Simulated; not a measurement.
# Magnetic order in a calculation of MnGa₂S₄

MnGa₂S₄ in the monoclinic space group Pm. Collinear spins, PBEsol+U. Arrows show the moments; their direction in space is only a way to draw them. Other atoms are drawn small. Thin lines mark a cell that repeats in the calculation.

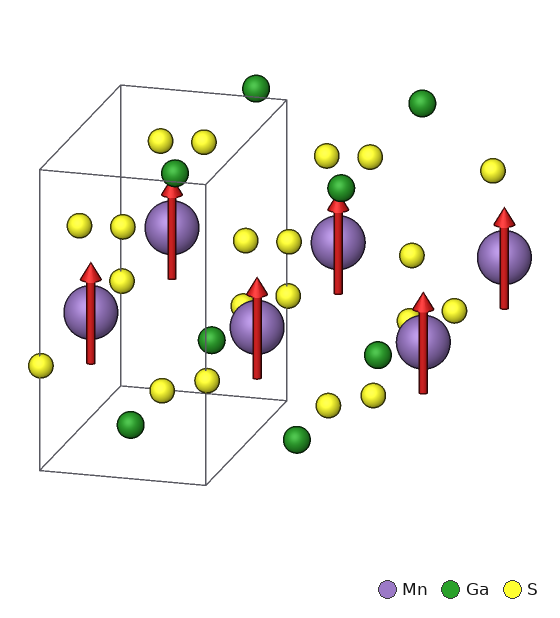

The Mn atoms carry 4.19 μB each, as the program attributes them to the atoms. The cell that ran holds one such atom, so the moments of all Mn atoms are parallel by construction. Whether this order is the lowest in energy takes runs of other orders to tell.

Run time: 36 s on 4 threads of Arm Neoverse V2, shared host (SCF, PBEsol+U, spin-polarised, MnGa2S4, 7 atoms, k-mesh 6×8×6, cutoff 420 eV).
